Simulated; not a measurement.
# TePb: convergence and level of theory in optics

How far do the settings move the optical read-outs of TePb?

Method: DFT, PBE, plane-wave PAW, default files, scalar-relativistic, independent-particle optical response without local fields.

In doubt: masses and optical values from hybrid runs of this build are listed as unsure, which bears on optical spectra.

## (1) Starting point

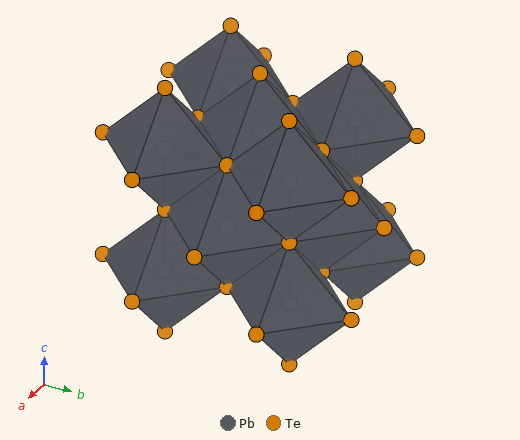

The starting structure, seen from a free direction (lead dark grey, tellurium orange). This picture shows the conventional cell, with its axes. Some periodic images of atoms are drawn too.

Coordinates:

```cif
data_structure
_symmetry_space_group_name_H-M 'Fm-3m'
_symmetry_Int_Tables_number 225
_cell_length_a 6.4620
_cell_length_b 6.4620
_cell_length_c 6.4620
_cell_angle_alpha 90.000
_cell_angle_beta 90.000
_cell_angle_gamma 90.000
_cell_volume 269.84
loop_
_atom_site_label
_atom_site_type_symbol
_atom_site_symmetry_multiplicity
_atom_site_Wyckoff_symbol
_atom_site_fract_x
_atom_site_fract_y
_atom_site_fract_z
_atom_site_occupancy
Pb1 Pb 4 a 0.00000 0.00000 0.00000 1
Te1 Te 4 b 0.50000 0.00000 0.00000 1
```

## (2) Spectrum

With the density converged, the vertical transitions are summed over the zone.

File input.yaml:

```yaml
crystal:
  lattice:
    - [0.0, 3.231, 3.231]
    - [3.231, 0.0, 3.231]
    - [3.231, 3.231, 0.0]
  atoms:
    - { symbol: Pb, position: [0.0, 0.0, 0.0] }
    - { symbol: Te, position: [0.5, 0.5, 0.5] }
kpoints:
  mp_grid: { grid: [6, 6, 6] }
scf:
  occupations: { method: fixed }
hamiltonian:
  xc: pbe
  pseudopotentials: { kind: paw }
output:
  optics:
    e_range: [0, 20]
    de: 0.05
    sigma: 0.15
    nscf_kmesh: { grid: [8, 8, 8] }
    bands: { spectra_wanted_up_to: 20 }
```

Started as:

```sh
> dft run input.yaml --threads 4 --pin off --max-ram 8192MiB --backend cpu --events-out ev --progress --plain --runs-dir out
```

Numbers of over 12 decimals in the logs are rounded to 6 here.

The program printed:

```text
[...]
Crystal: 2 atoms, lattice volume = 67.459 Å³
Basis set: ecut = 420 eV, 1363 PW (Γ)
Bands: 19, of which v1, the nominal top of the filled ones, is band 15 counted from 1 (14 counted from 0)
[...]
Space group: Fm-3m (ITA 225), of the structure as read, at distance tolerance 4.1e-5 Å
k-points: 16 of 216
[...]
preconditioner: auto → none  [insulator: Δε(μ)=0.728 eV  Ē_g=14.736 eV  n_scr=14 (ndim 8)  ℏωp=20.2 eV  f_vac=0.014  ε∞_Penn≈2.9]
[...]
SCF 1 converged in 9 iterations: F = -18887.165171 eV  dr2 = 3.49e-13
[...]
SCF converged after 9 iterations
Free energy (F): -18887.165171 eV
[...]
Fermi energy:    8.705625 eV
[...]
(head of the table of spectra)
# eps_inf(xx yy zz) = 29.352620 29.352620 29.352620
# eps_inf_bands = all
# eps_inf_summed_bands(xx yy zz) = 29.287387 29.287387 29.287387
# eps_inf_completed(xx yy zz) = 29.352620 29.352620 29.352620
# k_sum = mesh_cells
# eps2_relative_error = 0.0010
# eps_inf_relative_error = 0.0037
# f_sum_n_eff(xx yy zz) = 24.861517 24.861517 24.861517 of n_electrons = 30.000000
# f_sum_n_eff_momentum_only(xx yy zz) = 12.776321 12.776321 12.776321
# n_bands = 50
# n_bands_set_by = photon_energy
# valid_up_to_ev = 29.991611
# evaluated_top_ev = 68.500000
# all_electron_strengths = true
# band_completion = completed
# lanczos_steps = 6
# wanted_up_to_ev = 20.000000
# change_inside_cells = 0.0005 (estimated)
```

Wall time 18 s (4 threads of AMD EPYC 9R14 (Zen 4), shared host); peak memory 0.75 GiB.

Read-outs, printed or worked out from the files:

- electronic dielectric constant ε∞, mean over x, y and z (by symmetry where fewer were run): 29.35
- absorption onset, first axis (α over 10⁴ cm⁻¹, or the direct gap if that lies higher): 0.9502 eV
- main peak of Im epsilon, first axis: 1.915 eV
- centre of weight of the strongest loss peak in the window: 14.36 eV
- photocurrent from vertical transitions in a film 500 nm thick on a perfect mirror (two passes), AM1.5G, no front reflection, all carriers collected: 51.59 mA/cm²
- least direct gap on the mesh: 0.7302 eV
- bands summed: 50
- spectra valid up to: 29.99 eV
- program's estimate of the k-sum error in Im epsilon: 0.1 %
- electrons in the f-sum: 24.86

The Im ε, any direction has structure finer than the step of the table below, so its rows give means over 1 eV, whole bins alone (the curve runs from 0 to 20 eV). Peaks (eV: height): 1.9: 93.5.

Im ε, any direction against photon energy; means over each step:

| photon energy (eV) | Im ε, any direction |
| --- | --- |
| 1 | 5.43 |
| 2 | 61.3 |
| 3 | 13.8 |
| 4 | 3.66 |
| 5 | 2.06 |
| 6 | 4.06 |
| 7 | 4.72 |
| 8 | 2.24 |
| 9 | 1.71 |
| 10 | 1.57 |
| 11 | 0.950 |
| 12 | 0.696 |
| 13 | 0.546 |
| 14 | 0.389 |
| 15 | 0.336 |
| 16 | 0.260 |
| 17 | 0.188 |
| 18 | 0.425 |
| 19 | 0.451 |

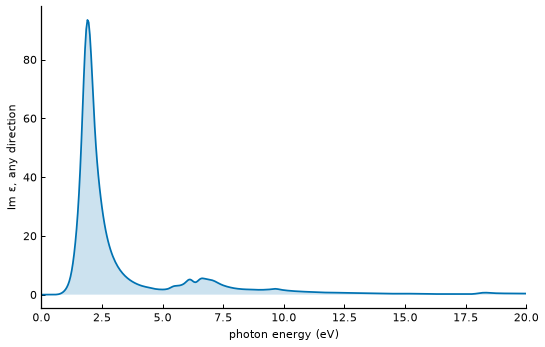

Im ε, any direction against photon energy.

## (3) Base functional on a coarse mesh, 6×6×6

A hybrid is affordable only on a coarse mesh and without interpolation, so the base functional is run as a yardstick in that way too.

input.yaml, the sections that differ from step 2:

```yaml
kpoints:
  mp_grid: { grid: [5, 5, 5] }
scf:
  occupations: { method: fixed }
  n_extra_bands: 12
output:
  optics:
    e_range: [0, 12]
    de: 0.05
    sigma: 0.2
    nscf_kmesh: { grid: [6, 6, 6] }
    kdotp_interpolation: "off"
    bands: scf
# crystal, hamiltonian: as in step 2
```

The program printed:

```text
[...]
Crystal: 2 atoms, lattice volume = 67.459 Å³
Basis set: ecut = 420 eV, 1363 PW (Γ)
Bands: 27, of which v1, the nominal top of the filled ones, is band 15 counted from 1 (14 counted from 0)
[...]
k-points: 10 of 125
[...]
SCF 1 converged in 9 iterations: F = -18887.165837 eV  dr2 = 1.89e-13
[...]
SCF converged after 9 iterations
Free energy (F): -18887.165837 eV
[...]
Fermi energy:    8.539288 eV
[...]
(head of the table of spectra)
# eps_inf(xx yy zz) = 30.732443 30.732443 30.732443
# eps_inf_bands = summed_by_request
# eps_inf_summed_bands(xx yy zz) = 30.732443 30.732443 30.732443
# k_sum = mesh_points (output.optics.kdotp_interpolation: off)
# eps_inf_relative_error = 0.1132
# f_sum_n_eff(xx yy zz) = 13.496560 13.496560 13.496560 of n_electrons = 30.000000
# f_sum_n_eff_momentum_only(xx yy zz) = 9.465894 9.465894 9.465894
# n_bands = 27
# valid_up_to_ev = 12.799427
# evaluated_top_ev = 55.350000
# all_electron_strengths = true
```

Elapsed: 1.2 s, on 4 threads; peak memory 0.38 GiB; 3.6 s of CPU time.

Read-outs, printed or worked out from the files:

```
electronic dielectric constant ε∞, mean over x, y and z (by symmetry where fewer were run) : 30.73
least direct gap on the mesh                                                               : 0.7305 eV
bands summed                                                                               : 27
spectra valid up to                                                                        : 12.80 eV
electrons in the f-sum                                                                     : 13.50
```

The sum runs over mesh points 0.28 Å⁻¹ apart with no interpolation, so peaks are partly noise of the mesh and static values carry its error.

The runs together. Im ε against photon energy; read off at these points:

| photon energy (eV) | base run | base functional on a coarse mesh, 6×6×6 |
| --- | --- | --- |
| 0 | 0 | 0 |
| 1 | 1.82 | 4.56 |
| 2 | 88.4 | 95.5 |
| 3 | 12.0 | 9.25 |
| 4 | 3.41 | 4.95 |
| 5 | 1.75 | 1.36 |
| 6 | 4.59 | 3.61 |
| 7 | 5.01 | 4.29 |
| 8 | 2.12 | 1.71 |
| 9 | 1.64 | 1.15 |
| 10 | 1.53 | 1.73 |
| 11 | 0.947 | 0.638 |
| 12 | 0.712 | 0.961 |
| 13 | 0.542 | - |
| 14 | 0.387 | - |
| 15 | 0.345 | - |
| 16 | 0.261 | - |
| 17 | 0.205 | - |
| 18 | 0.434 | - |
| 19 | 0.433 | - |
| 20 | 0.370 | - |

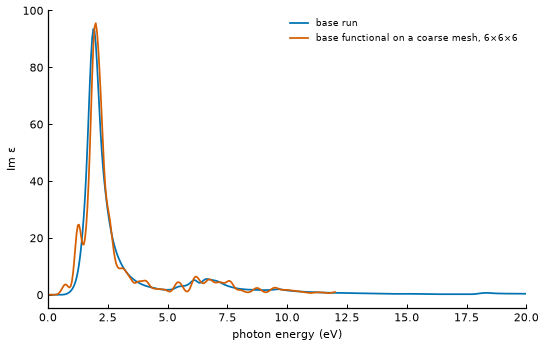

Im ε against photon energy.

ε∞ goes from 29.4 to 30.7 and the least direct gap stays at 0.730 eV, in 6.8 % of the base run's time. The lines are 0.2 eV wide here and 0.15 eV there, which moves peaks by itself. This run lacks the estimate for the higher bands; the summed bands alone gave 29.3 in the other.

## (4) Hybrid HSE06

A hybrid functional mixes in exact exchange, which opens the gap towards quasiparticle values at a higher cost.

This step: DFT, HSE06, plane-wave PAW, default files, scalar-relativistic, independent-particle optical response without local fields.

input.yaml, as its differences from that of step 3:

```diff
@@ -14,3 +14,3 @@
 hamiltonian:
-  xc: pbe
+  xc: hse06
   pseudopotentials: { kind: paw }
@@ -22,3 +22,2 @@
     nscf_kmesh: { grid: [6, 6, 6] }
-    kdotp_interpolation: "off"
     bands: scf
```

The program printed:

```text
[...]
Crystal: 2 atoms, lattice volume = 67.459 Å³
Basis set: ecut = 420 eV, 1363 PW (Γ)
Bands: 27, of which v1, the nominal top of the filled ones, is band 15 counted from 1 (14 counted from 0)
[...]
k-points: 10 of 125
[...]
SCF 4 converged in 4 iterations: F = -18895.297031 eV  dr2 = 2.93e-13
[...]
Free energy (F): -18895.297031 eV
[...]
Fermi energy:    8.279989 eV
[...]
(head of the table of spectra)
# eps_inf(xx yy zz) = 21.249667 21.249667 21.249667
# eps_inf_bands = summed_by_request
# eps_inf_summed_bands(xx yy zz) = 21.249667 21.249667 21.249667
# k_sum = mesh_points (a hybrid's exchange is known at the k-points alone)
# f_sum_n_eff(xx yy zz) = 14.895766 14.895766 14.895766 of n_electrons = 30.000000
# f_sum_n_eff_momentum_only(xx yy zz) = 8.470868 8.470868 8.470868
# n_bands = 27
# valid_up_to_ev = 8.460633
# evaluated_top_ev = 59.050000
# all_electron_strengths = true
```

Wall time 5.2 min (4 threads); peak memory 1.6 GiB; 18 min of CPU time.

This step gave:

| Quantity | Value |
| --- | --- |
| electronic dielectric constant ε∞, mean over x, y and z (by symmetry where fewer were run) | 21.25 |
| least direct gap on the mesh | 1.113 eV |
| spectra valid up to | 8.461 eV |
| electrons in the f-sum | 14.90 |

The sum runs over mesh points 0.28 Å⁻¹ apart with no interpolation, so peaks are partly noise of the mesh and static values carry its error.

The runs together. Table of Im ε by photon energy; read off at these points:

| photon energy (eV) | yardstick | hybrid HSE06 |
| --- | --- | --- |
| 0.0 | 0 | 0 |
| 0.5 | 0.963 | 1.6e-4 |
| 1.0 | 4.56 | 1.44 |
| 1.5 | 17.7 | 13.2 |
| 2.0 | 95.5 | 5.40 |
| 2.5 | 30.9 | 90.3 |
| 3.0 | 9.25 | 23.2 |
| 3.5 | 5.14 | 9.39 |
| 4.0 | 4.95 | 7.24 |
| 4.5 | 2.10 | 3.78 |
| 5.0 | 1.36 | 2.99 |
| 5.5 | 4.31 | 1.64 |
| 6.0 | 3.61 | 2.73 |
| 6.5 | 4.03 | 1.59 |
| 7.0 | 4.29 | 5.62 |
| 7.5 | 4.66 | 4.97 |
| 8.0 | 1.71 | 4.16 |
| 8.5 | 1.24 | - |
| 9.0 | 1.15 | - |
| 9.5 | 2.51 | - |
| 10.0 | 1.73 | - |
| 10.5 | 1.19 | - |
| 11.0 | 0.638 | - |
| 11.5 | 0.811 | - |
| 12.0 | 0.961 | - |

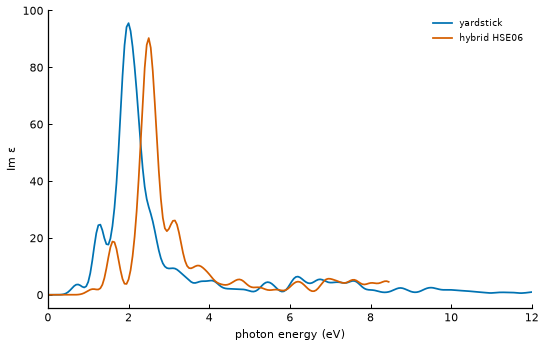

Im ε against photon energy.

Against “base functional on a coarse mesh, 6×6×6”: ε∞ goes from 30.7 to 21.2 and the least direct gap goes from 0.730 to 1.11 eV, at 250 times that run's time.

## (5) Functional LDA

The cell stays as it is, so only the potential changes with the functional.

This step: DFT, LDA, plane-wave PAW, default files, scalar-relativistic, independent-particle optical response without local fields.

File input.yaml:

```yaml
crystal:
  lattice:
    - [0.0, 3.231, 3.231]
    - [3.231, 0.0, 3.231]
    - [3.231, 3.231, 0.0]
  atoms:
    - { symbol: Pb, position: [0.0, 0.0, 0.0] }
    - { symbol: Te, position: [0.5, 0.5, 0.5] }
kpoints:
  mp_grid: { grid: [6, 6, 6] }
scf:
  occupations: { method: fixed }
hamiltonian:
  xc: lda
  pseudopotentials: { kind: paw }
output:
  optics:
    e_range: [0, 20]
    de: 0.05
    sigma: 0.15
    nscf_kmesh: { grid: [8, 8, 8] }
    bands: { spectra_wanted_up_to: 20 }
```

The program printed:

```text
[...]
Crystal: 2 atoms, lattice volume = 67.459 Å³
Basis set: ecut = 420 eV, 1363 PW (Γ)
Bands: 19, of which v1, the nominal top of the filled ones, is band 15 counted from 1 (14 counted from 0)
[...]
k-points: 16 of 216
[...]
SCF 1 converged in 8 iterations: F = -18430.256212 eV  dr2 = 8.78e-12
[...]
SCF converged after 8 iterations
Free energy (F): -18430.256212 eV
[...]
Fermi energy:    8.340618 eV
[...]
(head of the table of spectra)
# eps_inf(xx yy zz) = 32.110401 32.110401 32.110401
# eps_inf_bands = all
# eps_inf_summed_bands(xx yy zz) = 32.045303 32.045303 32.045303
# eps_inf_completed(xx yy zz) = 32.110401 32.110401 32.110401
# k_sum = mesh_cells
# eps2_relative_error = 0.0011
# eps_inf_relative_error = 0.0037
# f_sum_n_eff(xx yy zz) = 24.957029 24.957029 24.957029 of n_electrons = 30.000000
# f_sum_n_eff_momentum_only(xx yy zz) = 12.796601 12.796601 12.796601
# n_bands = 50
# n_bands_set_by = photon_energy
# valid_up_to_ev = 29.958623
# evaluated_top_ev = 68.350000
# all_electron_strengths = true
# band_completion = completed
# lanczos_steps = 6
# wanted_up_to_ev = 20.000000
# change_inside_cells = 0.0005 (estimated)
```

Elapsed: 18 s, on 4 threads; peak memory 0.74 GiB; 70 s of CPU time.

Read-outs, printed or worked out from the files:

| Item | Value |
| --- | --- |
| electronic dielectric constant ε∞, mean over x, y and z (by symmetry where fewer were run) | 32.11 |
| absorption onset, first axis (α over 10⁴ cm⁻¹, or the direct gap if that lies higher) | 0.8710 eV |
| main peak of Im epsilon, first axis | 1.823 eV |
| centre of weight of the strongest loss peak in the window | 14.30 eV |
| photocurrent from vertical transitions in a film 500 nm thick on a perfect mirror (two passes), AM1.5G, no front reflection, all carriers collected | 54.46 mA/cm² |
| least direct gap on the mesh | 0.6505 eV |
| bands summed | 50 |
| spectra valid up to | 29.96 eV |
| program's estimate of the k-sum error in Im epsilon | 0.11 % |
| electrons in the f-sum | 24.96 |

The Im ε has structure finer than the step of the table below, so its rows give means over 2 eV, whole bins alone (the curve runs from 0 to 20 eV). Peaks (eV: height): base run 1.9: 93.5; functional LDA 1.8: 103.

The runs together. Table of Im ε by photon energy; means over each step:

| photon energy (eV) | base run | functional LDA |
| --- | --- | --- |
| 2 | 38.0 | 40.5 |
| 4 | 4.44 | 3.94 |
| 6 | 3.91 | 3.88 |
| 8 | 2.58 | 2.52 |
| 10 | 1.47 | 1.46 |
| 12 | 0.708 | 0.710 |
| 14 | 0.406 | 0.411 |
| 16 | 0.264 | 0.270 |
| 18 | 0.379 | 0.410 |

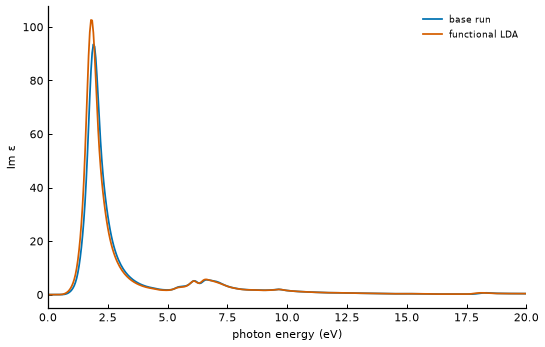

Im ε against photon energy.

ε∞ goes from 29.4 to 32.1, the least direct gap goes from 0.730 to 0.651 eV, the onset goes from 0.950 to 0.871 eV and the main peak goes from 1.91 to 1.82 eV, at about the same cost.

## (6) Functional r2SCAN

The geometry of step 2 again, with the functional and the cutoff changed.

One rung up from the GGA: a meta-GGA.

This step: DFT, r2SCAN, plane-wave PAW, default files, scalar-relativistic, independent-particle optical response without local fields.

input.yaml, as its differences from that of step 5:

```diff
@@ -13,3 +13,3 @@
 hamiltonian:
-  xc: lda
+  xc: r2scan
   pseudopotentials: { kind: paw }
```

Total energies of two functionals don't compare. The cutoff isn't typed and follows the default for these files.

The program printed:

```text
[...]
Crystal: 2 atoms, lattice volume = 67.459 Å³
Basis set: ecut = 500 eV, 1687 PW (Γ), exchange–correlation on 144×144×144 points (64 copies of the dense FFT grid, shifted against one another)
Bands: 19, of which v1, the nominal top of the filled ones, is band 15 counted from 1 (14 counted from 0)
[...]
k-points: 16 of 216
[...]
SCF 1 converged in 9 iterations: F = -18916.676124 eV  dr2 = 5.71e-13
[...]
SCF converged after 9 iterations
Free energy (F): -18916.676124 eV
[...]
Fermi energy:    8.595177 eV
[...]
(head of the table of spectra)
# eps_inf(xx yy zz) = 23.456660 23.456660 23.456660
# eps_inf_bands = all
# eps_inf_summed_bands(xx yy zz) = 23.395622 23.395622 23.395622
# eps_inf_completed(xx yy zz) = 23.456660 23.456660 23.456660
# k_sum = mesh_cells
# eps2_relative_error = 0.0009
# eps_inf_relative_error = 0.0037
# f_sum_n_eff(xx yy zz) = 26.093489 26.093489 26.093489 of n_electrons = 30.000000
# f_sum_n_eff_momentum_only(xx yy zz) = 12.220310 12.220310 12.220310
# n_bands = 50
# n_bands_set_by = photon_energy
# valid_up_to_ev = 31.348927
# evaluated_top_ev = 70.750000
# all_electron_strengths = true
# band_completion = completed
# lanczos_steps = 7
# wanted_up_to_ev = 20.000000
# change_inside_cells = 0.0005 (estimated)
```

Elapsed: 22 s, on 4 threads; peak memory 0.95 GiB.

Read-outs, printed or worked out from the files:

```
electronic dielectric constant ε∞, mean over x, y and z (by symmetry where fewer were run)                                                          : 23.46
absorption onset, first axis (α over 10⁴ cm⁻¹, or the direct gap if that lies higher)                                                               : 1.211 eV
main peak of Im epsilon, first axis                                                                                                                 : 2.209 eV
centre of weight of the strongest loss peak in the window                                                                                           : 14.91 eV
photocurrent from vertical transitions in a film 500 nm thick on a perfect mirror (two passes), AM1.5G, no front reflection, all carriers collected : 41.29 mA/cm²
least direct gap on the mesh                                                                                                                        : 1.017 eV
spectra valid up to                                                                                                                                 : 31.35 eV
program's estimate of the k-sum error in Im epsilon                                                                                                 : 0.09 %
electrons in the f-sum                                                                                                                              : 26.09
```

(Continued in part 2 of 2.)

[Logs are printed without paths, hosts, clocks, repeated set-up lines and the standing remarks that a program may print on its own settings, such as how far it seeks lower states.]

[Hosts, paths, dates, database ids (printed as entryN), source tags and the programs' standing remarks are cut or masked in the printed files.]
